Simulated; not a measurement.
# Magnetic orders of MnPt

MnPt in the tetragonal space group P4/mmm; a = 2.830 Å and c = 3.660 Å. Several collinear patterns were run to self-consistency, and a Heisenberg model was made from the exchange couplings of one of them. Level: PBEsol.

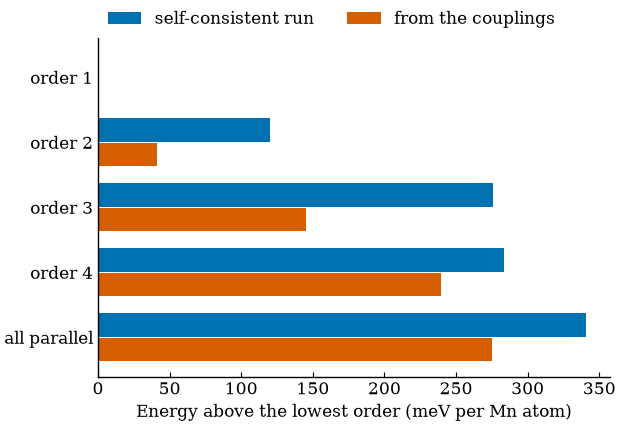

The table tells how many Mn neighbours at a given distance are antiparallel, for the strongest couplings that tell these orders apart (J in meV). Turning one neighbour from parallel to antiparallel adds 2J to the energy per atom. Other couplings, not listed, change the energies by up to 22.8 meV.

| order | of 4 at 2.83 Å (J = −24.2) | of 2 at 3.66 Å (J = 15.5) | of 4 at 4.00 Å (J = 2.76) | of 8 at 4.63 Å (J = −4.49) | of 8 at 5.42 Å (J = −7.91) | self-consistent (meV) | from couplings (meV) |
| --- | --- | --- | --- | --- | --- | --- | --- |
| order 1 | 4 | 0 | 0 | 8 | 0 | 0.00 | 0.00 |
| order 2 | 2 | 0 | 4 | 4 | 8 | 120.0 | 41.4 |
| order 3 | 0 | 2 | 0 | 8 | 8 | 275.8 | 145.2 |
| order 4 | 2 | 2 | 4 | 4 | 0 | 283.1 | 239.4 |
| all parallel | 0 | 0 | 0 | 0 | 0 | 340.6 | 274.9 |

Of the five collinear orders, order 1 is lowest, 120.0 meV under order 2. The parallel order costs the most, 340.6 meV. Other patterns weren't tried. A model of fixed couplings doesn't carry over well here: taken from small rotations in the lowest state, they are off by up to 130.6 meV. The measured Néel temperature is about 970 K (arXiv:2003.11569), though the pattern of that order isn't compared here.

Values given without a source come from calculations.

Run times and hardware (PBEsol, spin-polarised, MnPt, cutoff 420 eV), all on 4 threads of Arm Neoverse V2, shared host:

| run | atoms | k-mesh | wall time |
| --- | --- | --- | --- |
| SCF | 2 | 14×14×12 | 4.3 s |
| SCF | 4 | 7×14×12 | 4.5 s |
| SCF | 4 | 14×14×6 | 4.3 s |
| SCF | 4 | 14×7×12 | 6.7 s |
| SCF | 4 | 14×11×11 | 9.2 s |
| SCF, exchange couplings and bands, from a saved state | 4 | 7×14×12 | 12 min |

Each time is that of one step. Some steps read the files of earlier runs, which need not all be listed here.
